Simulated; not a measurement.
# Charge state +1 of Na_B in BP (F-43m)

How does the lattice of BP (F-43m) respond to Na_B at charge +1, and which states lie at the filling edge? The model is a cell of 54 host atoms with 1 B taken out and 1 Na put in.

Calculated with an electronic-structure code; plane-wave PAW DFT, r2SCAN; relaxation and single points of a defect supercell at fixed charge in a uniform background.

**1. Starting point**

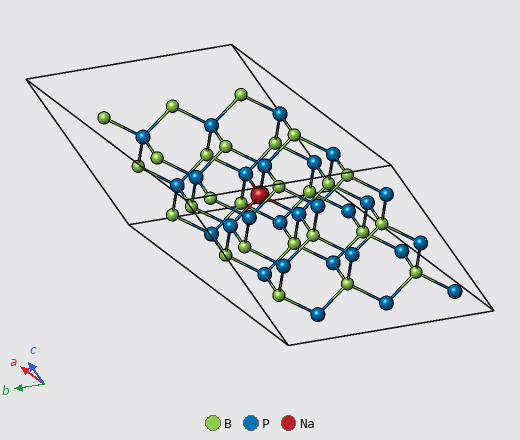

The cell as given, from a free direction (boron green, phosphorus blue, sodium red).

The cell holds 54 atoms: 26 B, 27 P and 1 Na. Its edges and angles: a = 9.623 Å, b = 9.623 Å, c = 9.623 Å, α = 60.0°, β = 60.0°, γ = 60.0°. It derives from BP (space group F-43m). Nearest the centre at fractional (0.667, 0.333, 0.667): Na47 at 0.00 Å, P22 at 1.96 Å, P40 at 1.96 Å, P24 at 1.96 Å, P28 at 1.96 Å, B41 at 3.21 Å, B35 at 3.21 Å, B29 at 3.21 Å. The cell carries charge +1.

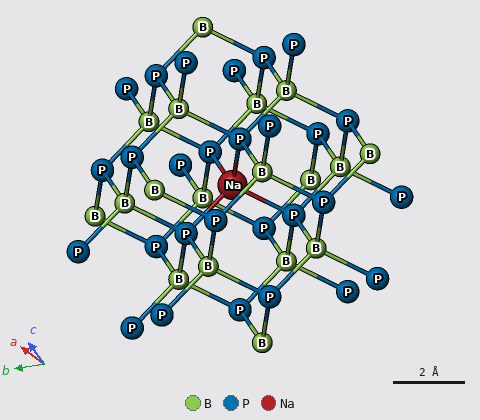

The atoms within 5 Å of the centre.

As a file:

```xyz
54
Lattice="0.0000 6.8046 6.8046 6.8046 0.0000 6.8046 6.8046 6.8046 0.0000" Properties=species:S:1:pos:R:3 pbc="T T T"
B     0.0000    0.0000    0.0000
P     3.4023    3.4023    3.4023
B     2.2682    2.2682    0.0000
P     5.6705    5.6705    3.4023
B     4.5364    4.5364    0.0000
P     7.9386    7.9386    3.4023
B     2.2682    0.0000    2.2682
P     5.6705    3.4023    5.6705
B     4.5364    2.2682    2.2682
P     7.9386    5.6705    5.6705
B     6.8046    4.5364    2.2682
P    10.2068    7.9386    5.6705
B     4.5364    0.0000    4.5364
P     7.9386    3.4023    7.9386
B     6.8046    2.2682    4.5364
P    10.2068    5.6705    7.9386
B     9.0727    4.5364    4.5364
P    12.4750    7.9386    7.9386
B     0.0000    2.2682    2.2682
P     3.4023    5.6705    5.6705
B     2.2682    4.5364    2.2682
P     5.6705    7.9386    5.6705
B     4.5364    6.8046    2.2682
P     7.9386   10.2068    5.6705
B     2.2682    2.2682    4.5364
P     5.6705    5.6705    7.9386
B     4.5364    4.5364    4.5364
P     7.9386    7.9386    7.9386
B     6.8046    6.8046    4.5364
P    10.2068   10.2068    7.9386
B     4.5364    2.2682    6.8046
P     7.9386    5.6705   10.2068
B     6.8046    4.5364    6.8046
P    10.2068    7.9386   10.2068
B     9.0727    6.8046    6.8046
P    12.4750   10.2068   10.2068
B     0.0000    4.5364    4.5364
P     3.4023    7.9386    7.9386
B     2.2682    6.8046    4.5364
P     5.6705   10.2068    7.9386
B     4.5364    9.0727    4.5364
P     7.9386   12.4750    7.9386
B     2.2682    4.5364    6.8046
P     5.6705    7.9386   10.2068
B     4.5364    6.8046    6.8046
P     7.9386   10.2068   10.2068
Na    6.8046    9.0727    6.8046
P    10.2068   12.4750   10.2068
B     4.5364    4.5364    9.0727
P     7.9386    7.9386   12.4750
B     6.8046    6.8046    9.0727
P    10.2068   10.2068   12.4750
B     9.0727    9.0727    9.0727
P    12.4750   12.4750   12.4750
```

Screening for the image-charge correction: ε∞ = 9.31, ε0 = 9.42, computed on the host (DFPT, PBEsol, on the r2SCAN cell), and a cell off the functional's own equilibrium shifts the ionic part.

The cell's shortest repeat is 9.6 Å.

The run is spin-polarised, with the moment locked to 1 μB.

**2. Relaxing the atoms, r2SCAN**

Random displacements of about 0.05 Å break the site symmetry at the start, so that the relaxation can reach a distorted minimum if there is one. Forces are taken on a 2×2×2 shifted mesh. The cell holds 1 electron fewer than the neutral one, with a uniform background that keeps it neutral on the whole. The electron count is odd, so at least one spin is unpaired; this run locks the moment at 1 μB.

File qp1_M1.relax/input.yaml:

```yaml
crystal:
  lattice:
    - [0.0, 2.26818541, 2.26818541]
    - [2.26818541, 0.0, 2.26818541]
    - [2.26818541, 2.26818541, 0.0]
  atoms:
    - { symbol: B, position: [0.0, 0.0, 0.0] }
    - { symbol: P, position: [0.75, 0.75, 0.75] }
  supercell: [3, 3, 3]
  defects: [{ substitution: { at: 46, symbol: Na } }]
total_charge: 1
basis:
  ecutwfc: 500
  xc_grid: 2
hamiltonian:
  xc: r2scan
  pseudopotentials: { kind: paw, paw: { folder: soft_1 } }
kpoints:
  mp_grid: { grid: [2, 2, 2], shift: [0.5, 0.5, 0.5] }
magnetization:
  spin_polarized: true
  initial_magnetization: 1
  spin_locking: { lock_magnetization: hard }
scf:
  occupations: { method: fixed }
  max_iter: 60
output:
  forces: true
  charged_corrections: { epsilon: 9.31, static_epsilon: 9.42 }
relax:
  f_tol: 0.02
  max_steps: 80
  random_displacement: { amplitude: 0.05, seed: 8039 }
checkpoint:
  write: "../qp1_M1.relax.run"
  compress: false
  write_wavefunctions: true
  write_every: 100000
```

Command:

```sh
$ dft run input.yaml --threads 4 --pin off --max-ram 7536MiB --backend cpu --events-out ev --progress --plain --runs-dir out
```

Numbers of over 12 decimals in the logs are rounded to 6 here.

Output:

```text
[... repeated set-up lines and file paths are left out, and long positions are rounded to six places ...]
Warning: This run holds its total moment fixed (magnetization.spin_locking.lock_magnetization: hard) and mixes its density by anderson or broyden (scf.mixing.algorithm, typed or taken by auto). [...]
Engine: dft, x86_64-unknown-linux-gnu
Pseudopotentials: kind: paw
Pseudopotential: B, paw, valence charge 3, recommended cutoff 500 eV (meta_gga), soft_1/B.paw
Pseudopotential: P, paw, valence charge 5, recommended cutoff 500 eV (meta_gga), soft_1/P.paw
Pseudopotential: Na, paw, valence charge 9, recommended cutoff 500 eV (meta_gga), soft_1/Na.paw
Functional definition: r2SCAN
  parameter k0 = 0.174
  parameter k1 = 0.065
  parameter a1 = 4.9479
  exchange = r2scan_x(k0 = k0, k1 = k1, a1 = a1)
  correlation = r2scan_c
Crystal: 54 atoms, lattice volume = 630.129 Å³
Basis set: ecut = 500 eV, 16049 PW (Γ), exchange–correlation on 144×144×144 points (8 copies of the dense FFT grid, shifted against one another)
Bands: 165, of which v1, the nominal top of the filled ones, is band 111 counted from 1 (110 counted from 0)
Symmetry: 1 space group operations
k-points: 4 of 8 (time reversal used)
Non-local potential: B, projectors of the file, l = 0: 2, l = 1: 2, l = 2: 1
Non-local potential: P, projectors of the file, l = 0: 2, l = 1: 2, l = 2: 1
Non-local potential: Na, projectors of the file, l = 0: 3, l = 1: 2, l = 2: 1
PAW form: soft (Blöchl's): semilocal exchange-correlation on the pseudo side does not see the compensation charge
PAW frozen core: B, regenerated for the run's functional (the file was generated under x = pbe(κ = 0.804, μ = 0.219515), c = pbe(β = 0.066725))
PAW frozen core: P, regenerated for the run's functional (the file was generated under x = pbe(κ = 0.804, μ = 0.219515), c = pbe(β = 0.066725))
PAW frozen core: Na, regenerated for the run's functional (the file was generated under x = pbe(κ = 0.804, μ = 0.219515), c = pbe(β = 0.066725))
PAW one-centre angular grid: B, 302 points (default); XC on 223 of its mesh's 2233 points in the sphere
PAW one-centre angular grid: P, 302 points (default); XC on 160 Gauss nodes
PAW one-centre angular grid: Na, 302 points (default); XC on 317 of its mesh's 2451 points in the sphere
Initial density: superposition of atomic densities (chi_scale 0.1, normalization cell, long waves kept (reshape's long-wave potential 0.12 eV rms))
Starting moments: Σ|m| = 1 μB on 54 of 54 sites
Initial wavefunctions: pseudopotential atomic-orbital guess
Functional: x = r2scan, c = r2scan; τ floored in thin density (d = 2e-4 eV/Å³)
SCF iter   1: F=—  HF=-26087.602952 eV  |F-HF|=—  |Δ(HF+E_count)|=         —  Δρ=4.23e-2 (↑4.23e-2 ↓4.15e-2)  dr2=5.40e1  dr2_τ=1.29e0  dr2_m=9.31e-3  M=1.000 μB ∫|m|=1.000 μB  β_m=1.20  ethr=3.10e-3  ⟨swp⟩=6.0  Hψ=4826  notcnv=0  defer=414
preconditioner: auto → Resta (q_TF=auto, 2.291 Å⁻¹)  ε∞=4.5  [insulator: Δε(μ)=0.090 eV  Ē_g=11.590 eV  n_scr=136 (ndim 8)  ℏωp=21.6 eV  f_vac=0.000  ε∞_Penn≈4.5]
spin=Collinear: Resta preconditioning applied to the charge; magnetization (m = ρ↑ − ρ↓) channel mixes plain (no charge-response kernel on spin).
SCF iter   2: F=—  HF=-26080.670071 eV  |F-HF|=—  |Δ(HF+E_count)|=    6.93e0  Δρ=2.90e-2 (↑2.90e-2 ↓2.89e-2)  dr2=2.26e1  dr2_τ=4.75e-2  dr2_m=6.05e-3  M=1.000 μB ∫|m|=1.066 μB  β_m=1.20  ethr=3.10e-3  ⟨swp⟩=3.0  Hψ=2289  notcnv=0  defer=412  κ⁻¹=1.0e0(r=1)
SCF iter   3: F=—  HF=-26077.463943 eV  |F-HF|=—  |Δ(HF+E_count)|=    3.21e0  Δρ=1.17e-2 (↑1.15e-2 ↓1.17e-2)  dr2=3.20e0  dr2_τ=1.12e-2  dr2_m=1.81e-3  M=1.000 μB ∫|m|=1.150 μB  β_m=1.20  ethr=3.10e-3  ⟨swp⟩=3.4  Hψ=1870  notcnv=0  defer=419  κ⁻¹=5.5e-2(r=2)
SCF iter   4: F=—  HF=-26077.280546 eV  |F-HF|=—  |Δ(HF+E_count)|=   1.83e-1  Δρ=5.32e-3 (↑5.32e-3 ↓5.28e-3)  dr2=7.29e-1  dr2_τ=2.44e-3  dr2_m=3.87e-4  M=1.000 μB ∫|m|=1.123 μB  β_m=1.20  ethr=1.45e-3  ⟨swp⟩=2.8  Hψ=1874  notcnv=0  defer=420  κ⁻¹=1.5e-2(r=3)
SCF iter   5: F=—  HF=-26077.264532 eV  |F-HF|=—  |Δ(HF+E_count)|=   1.60e-2  Δρ=1.87e-3 (↑1.87e-3 ↓1.87e-3)  dr2=1.05e-1  dr2_τ=2.93e-4  dr2_m=1.11e-4  M=1.000 μB ∫|m|=1.090 μB  β_m=1.20  ethr=3.30e-4  ⟨swp⟩=3.5  Hψ=1874  notcnv=0  defer=420  κ⁻¹=1.3e-3(r=4)
SCF iter   6: F=—  HF=-26077.270566 eV  |F-HF|=—  |Δ(HF+E_count)|=   6.03e-3  Δρ=7.04e-4 (↑7.04e-4 ↓6.51e-4)  dr2=6.64e-3  dr2_τ=1.18e-4  dr2_m=1.39e-4  M=1.000 μB ∫|m|=1.106 μB  β_m=1.20  ethr=4.75e-5  ⟨swp⟩=3.4  Hψ=1863  notcnv=0  defer=420  κ⁻¹=1.4e-4(r=5)
SCF iter   7: F=—  HF=-26077.273003 eV  |F-HF|=—  |Δ(HF+E_count)|=   2.44e-3  Δρ=4.25e-4 (↑4.25e-4 ↓4.20e-4)  dr2=2.09e-3  dr2_τ=6.88e-5  dr2_m=1.44e-5  M=1.000 μB ∫|m|=1.101 μB  β_m=1.20  ethr=3.01e-6  ⟨swp⟩=3.0  Hψ=2204  notcnv=0  defer=420  κ⁻¹=3.1e-5(r=6)
SCF iter   8: F=—  HF=-26077.274290 eV  |F-HF|=—  |Δ(HF+E_count)|=   1.29e-3  Δρ=1.60e-4 (↑1.38e-4 ↓1.60e-4)  dr2=2.86e-4  dr2_τ=7.21e-6  dr2_m=8.71e-6  M=1.000 μB ∫|m|=1.097 μB  β_m=1.20  ethr=9.48e-7  ⟨swp⟩=2.8  Hψ=1833  notcnv=0  defer=420  κ⁻¹=7.8e-6(r=7)
SCF iter   9: F=—  HF=-26077.274469 eV  |F-HF|=—  |Δ(HF+E_count)|=   1.78e-4  Δρ=4.06e-5 (↑4.06e-5 ↓3.99e-5)  dr2=3.23e-5  dr2_τ=2.11e-7  dr2_m=7.56e-7  M=1.000 μB ∫|m|=1.099 μB  β_m=1.20  ethr=1.30e-7  ⟨swp⟩=2.5  Hψ=1829  notcnv=0  defer=420  κ⁻¹=1.7e-6(r=8)
SCF iter  10: F=—  HF=-26077.274476 eV  |F-HF|=—  |Δ(HF+E_count)|=   7.32e-6  Δρ=1.43e-5 (↑1.43e-5 ↓1.36e-5)  dr2=3.83e-6  dr2_τ=1.24e-7  dr2_m=1.12e-7  M=1.000 μB ∫|m|=1.100 μB  β_m=1.20  ethr=4.52e-9  ⟨swp⟩=5.0  Hψ=3857  notcnv=0  κ⁻¹=3.5e-7(r=8)
SCF iter  11: F=-26077.274474 eV  HF=-26077.274475 eV  |F-HF|=7.54e-7  |Δ(HF+E_count)|=   1.43e-6  Δρ=6.12e-6 (↑5.87e-6 ↓6.12e-6)  dr2=5.92e-7  dr2_τ=5.07e-8  dr2_m=8.34e-9  M=1.000 μB ∫|m|=1.100 μB  ethr=1.73e-9  ⟨swp⟩=4.0  Hψ=3170  notcnv=0
SCF 1 converged in 11 iterations: F = -26077.274474 eV  dr2 = 5.92e-7
  greatest PAW one-centre occupation: 1.005 electrons in one spin orbital (limit 2), on the Na atom at site 46 (counted from 0), in its partial waves of l = 1
relax step   1: F+E_penalty+E_count = -26077.27447386 eV  Δ(F+E_penalty+E_count) = +0.000e0 eV  max|allowed force component| = 7.183e0 eV/Å  Δτ_max = 0.0000 Å  (11 SCF iters, dr2 threshold 1.00e-5 eV, accepted)
[... the SCF cycles and remarks between the steps are left out from here to the last step ...]
relax step   2: F+E_penalty+E_count = -26083.33535416 eV  Δ(F+E_penalty+E_count) = -6.061e0 eV  max|allowed force component| = 3.439e0 eV/Å  Δτ_max = 0.1949 Å  (7 SCF iters, dr2 threshold 1.00e-4 eV, accepted)
[...]
SCF iter   4: F=—  HF=-26085.758152 eV  |F-HF|=—  |Δ(HF+E_count)|=   2.01e-4  Δρ=2.71e-5 (↑2.71e-5 ↓2.67e-5)  dr2=1.27e-5  dr2_τ=2.68e-8  dr2_m=7.52e-8  M=1.000 μB ∫|m|=1.104 μB  β_m=1.20  ethr=3.49e-8  ⟨swp⟩=2.2  Hψ=1834  notcnv=0  defer=417  κ⁻¹=1.4e-2(r=3)
SCF iter   5: F=—  HF=-26085.758154 eV  |F-HF|=—  |Δ(HF+E_count)|=   2.02e-6  Δρ=9.53e-6 (↑9.53e-6 ↓8.29e-6)  dr2=1.62e-6  dr2_τ=3.19e-9  dr2_m=2.06e-8  M=1.000 μB ∫|m|=1.105 μB  β_m=1.20  ethr=5.74e-9  ⟨swp⟩=2.4  Hψ=1803  notcnv=0  defer=417  κ⁻¹=8.6e-4(r=4)
SCF iter   6: F=—  HF=-26085.758154 eV  |F-HF|=—  |Δ(HF+E_count)|=   3.60e-7  Δρ=4.05e-6 (↑3.83e-6 ↓4.05e-6)  dr2=3.34e-7  dr2_τ=2.29e-9  dr2_m=6.37e-9  M=1.000 μB ∫|m|=1.105 μB  β_m=1.20  ethr=7.34e-10  ⟨swp⟩=2.5  Hψ=1821  notcnv=0  defer=417  κ⁻¹=3.2e-4(r=5)
SCF iter   7: F=—  HF=-26085.758154 eV  |F-HF|=—  |Δ(HF+E_count)|=   5.40e-8  Δρ=1.84e-6 (↑1.69e-6 ↓1.84e-6)  dr2=5.71e-8  dr2_τ=4.17e-10  dr2_m=5.19e-10  M=1.000 μB ∫|m|=1.105 μB  β_m=1.20  ethr=4.52e-11  ⟨swp⟩=5.0  Hψ=3721  notcnv=0  κ⁻¹=7.0e-5(r=6)
SCF iter   8: F=—  HF=-26085.758154 eV  |F-HF|=—  |Δ(HF+E_count)|=   1.93e-8  Δρ=7.23e-7 (↑7.23e-7 ↓6.79e-7)  dr2=1.08e-8  dr2_τ=7.98e-11  dr2_m=2.37e-10  M=1.000 μB ∫|m|=1.105 μB  β_m=1.20  ethr=2.58e-11  ⟨swp⟩=4.0  Hψ=3163  notcnv=0  κ⁻¹=1.9e-5(r=7)
SCF iter   9: F=-26085.758154 eV  HF=-26085.758154 eV  |F-HF|=5.71e-10  |Δ(HF+E_count)|=   3.86e-9  Δρ=3.15e-7 (↑3.15e-7 ↓2.76e-7)  dr2=1.88e-9  dr2_τ=1.13e-11  dr2_m=5.33e-11  M=1.000 μB ∫|m|=1.105 μB  ethr=4.87e-12  ⟨swp⟩=3.0  Hψ=2480  notcnv=0
SCF 12 converged in 9 iterations: F = -26085.758154 eV  dr2 = 1.88e-9
relax step  12: F+E_penalty+E_count = -26085.75815420 eV  Δ(F+E_penalty+E_count) = -3.708e-4 eV  max|allowed force component| = 5.400e-3 eV/Å  Δτ_max = 0.0039 Å  (9 SCF iters, accepted)
NSCF: frozen V_eff on 4 k-points
the band table was solved once a step of the walk had ended and its energy, with any forces and stress, was formed, with the checks that follow a solve (7994 applications of the Hamiltonian). They found nothing against the state; [...]
iter 1 solved again at ethr=1.00e-12 eV; its pass at ethr=3.10e-3 eV (dr2=1.89e-9 eV) is discarded
SCF iter   1: F=—  HF=-26085.758154 eV  |F-HF|=—  |Δ(HF+E_count)|=         —  Δρ=3.14e-7 (↑3.14e-7 ↓2.77e-7)  dr2=1.88e-9  dr2_τ=1.14e-11  dr2_m=5.30e-11  M=1.000 μB ∫|m|=1.105 μB  β_m=1.20  ethr=1.00e-12  ⟨swp⟩=2.6  Hψ=4473  notcnv=0
SCF iter   2: F=-26085.758154 eV  HF=-26085.758154 eV  |F-HF|=4.04e-10  |Δ(HF+E_count)|=  5.13e-10  Δρ=2.21e-7 (↑2.21e-7 ↓2.11e-7)  dr2=1.04e-9  dr2_τ=4.76e-12  dr2_m=4.35e-12  M=1.000 μB ∫|m|=1.105 μB  ethr=1.00e-12  ⟨swp⟩=2.0  Hψ=2157  notcnv=0
SCF 13 converged in 2 iterations: F = -26085.758154 eV  dr2 = 1.04e-9
NSCF: frozen V_eff on 4 k-points
the band table was solved once a step of the walk had ended and its energy, with any forces and stress, was formed, with the checks that follow a solve (4933 applications of the Hamiltonian). They found nothing against the state; [...]
SCF converged after 2 iterations
Stability not checked: this state was not tested for a lower state beside it, because the mixer in use, unlike msr1, does not test its closes by its own steps (another_mixer; see scf.mixing.algorithm and scf.lower_state_search)
Magnetization: 1.0000 μB (111.0000 up, 110.0000 down)
Absolute magnetization: 1.1076 μB (∫|ρ↑−ρ↓|, with the PAW one-centre terms)
Spin contamination: 0.0109 ħ² per cell (⟨S²⟩ above its minimum at these occupations)
Per-site moments (μB) at R_I (Å): [(-6.436454005041755e-5, 0.806763), (0.011307, 0.808228), (-0.000134464, 0.808067), [... 51 left out ...]
Free energy (F): -26085.758154 eV
Harris-Foulkes:  -26085.758154 eV  (|F-HF|=4.04e-10)
Internal energy: -26085.758154 eV  (E = F + TS)
E sigma→0 (E₀):  -26085.758154 eV
Fermi energy:    9.829216 (↑ 9.829216, ↓ 9.525498) eV
--- Per-component energies (eV) ---
  E_band       = 333.624394
  E_kinetic    = 3322.174443
  E_local      = -3103.495883  (includes V_loc(G=0)·N_el)
  E_nonlocal   = 1323.987055
  E_hartree    = 993.292395
  E_xc         = -2737.482560
  E_vxc        = -2945.017565  (∫ρ·V_xc dr)
  E_paw        = -17650.831636  (= ΣΔE_a)
  E_vpaw       = -386.132268  (= ΣTr[D̂ρ^β])
  E_aug_tail   = -0.000033  (compensation charges beyond the density's cutoff)
  E_vtau       = 135.523891  (kinetic-family band-sum trace: ∫τ·v_τ [+ j·A + Jᵃ·Aᵃ] dr)
  E_ewald      = -8230.443431
  E_core_change = -2.958506  (= ΣΔE_core)
  E_smearing   = -0.000000  (= −TS)
  E_closure    = 0.000000  (closes the sum)
  E_deformation_potential = 16.394422  (in the stress; not in F)
  Σ components = -26085.758154   (vs F -26085.758154, Δ=0.00e0)
--- Forces (eV/Å), atoms counted from 1 ---
  atom   1  B      0.00066458    -0.00025555    -0.00045032
  atom   2  P     -0.00380841    -0.00066238    -0.00306211
  [... 19 atoms left out ...]
  atom  22  P      0.00351407     0.00012649     0.00126642
  [... 1 atom left out ...]
  atom  24  P     -0.00186975     0.00139052    -0.00023704
  atom  25  B      0.00330506     0.00186250    -0.00338110
  [... 2 atoms left out ...]
  atom  28  P      0.00235033    -0.00537482    -0.00250171
  atom  29  B     -0.00018162     0.00008326     0.00006977
  [... 5 atoms left out ...]
  atom  35  B     -0.00105210    -0.00070616     0.00172586
  [... 4 atoms left out ...]
  atom  40  P     -0.00010317    -0.00092032     0.00499189
  atom  41  B      0.00046898     0.00016212    -0.00044152
  [... 3 atoms left out ...]
  atom  45  B     -0.00026049    -0.00134700    -0.00114687
  [... 1 atom left out ...]
  atom  47  Na     0.00008847     0.00061777    -0.00251450
  [... 7 atoms left out ...]
  max |Σ_I F_I| component: 1.48e-3 eV/Å
--- Charged-cell corrections in eV (Makov–Payne, q = +1.000 e, ε = 9.420) ---
  F (periodic)     = -26085.758154  (uncorrected; the corrections below are reported, never added to it)
  E_corr1          = +0.257494  (monopole, q²α_M/2εL)
  F Makov-Payne    = -26085.500660  (F + E_corr1; no measured alignment; for a localised charge, not one spread in a band: unchecked)
  no potential alignment in this run, which stands beside a crystal: run the host's input off dft write-host-input, and read the two finished runs by dft place-levels (neither reads a slab, a wire or a sheet, whose cell leaves a vacuum)
--- Band table (eV; the first three rows and the last of 8) ---
  k-point 0 ↑: bands = ["-44.7574", "-15.3107", "-15.3083", "-15.1688", [... 157 left out ...] "15.5248", "15.7605", "15.9084", "15.9158"]
  k-point 1 ↑: bands = ["-44.7573", "-15.3107", "-15.3083", "-15.1688", [... 157 left out ...] "15.6119", "15.7000", "15.8114", "15.8295"]
  [... further k-points left out ...]
--- Relaxed structure (12 steps of the walk, 11 accepted, 0 SCFs on fresh bases) ---
  F+E_penalty+E_count = -26085.75815420 eV   max|allowed force component| = 5.400e-3 eV/Å
  atoms:
    - { symbol: B, position: [-0.000588, -0.001782, -0.000691] }
    - { symbol: P, position: [0.249285, 0.250653, 0.249528] }
    [... 19 atoms left out ...]
    - { symbol: P, position: [0.584727, 0.251590, 0.584665] }
    [... 1 atom left out ...]
    - { symbol: P, position: [0.557978, 0.223303, 0.979576] }
    - { symbol: B, position: [0.325845, 0.334348, -2.576252661684597e-5] }
    [... 2 atoms left out ...]
    - { symbol: P, position: [0.557880, 0.644805, 0.557147] }
    - { symbol: B, position: [0.337068, 0.333267, 0.666095] }
    [... 5 atoms left out ...]
    - { symbol: B, position: [0.325944, 0.666887, 0.667190] }
    [... 4 atoms left out ...]
    - { symbol: P, position: [0.979935, 0.223567, 0.557621] }
    - { symbol: B, position: [0.666246, 0.003686, 0.666193] }
    [... 3 atoms left out ...]
    - { symbol: B, position: [0.666192, 0.333291, 0.336951] }
    [... 1 atom left out ...]
    - { symbol: Na, position: [0.699193, 0.364455, 0.698931] }
    [... 7 atoms left out ...]
```

It took 5.8 min on 4 threads of Intel Xeon 6975P-C (Granite Rapids), shared host; peak memory 3.6 GiB; 22 min of CPU time.

[end of part 1 of 2]

[Logs are printed without paths, hosts, clocks, repeated set-up lines and the standing remarks that a program may print on its own settings, such as how far it seeks lower states.]

[Hosts, paths, dates, database ids (printed as entryN), source tags and the programs' standing remarks are cut or masked in the printed files.]

[A defect's name tells the site on which it was built; relaxed atoms can leave that site.]

[For some hosts the program warned that the k-mesh of the response run may be too coarse for force constants and the static dielectric constant; such warnings are not shown here.]
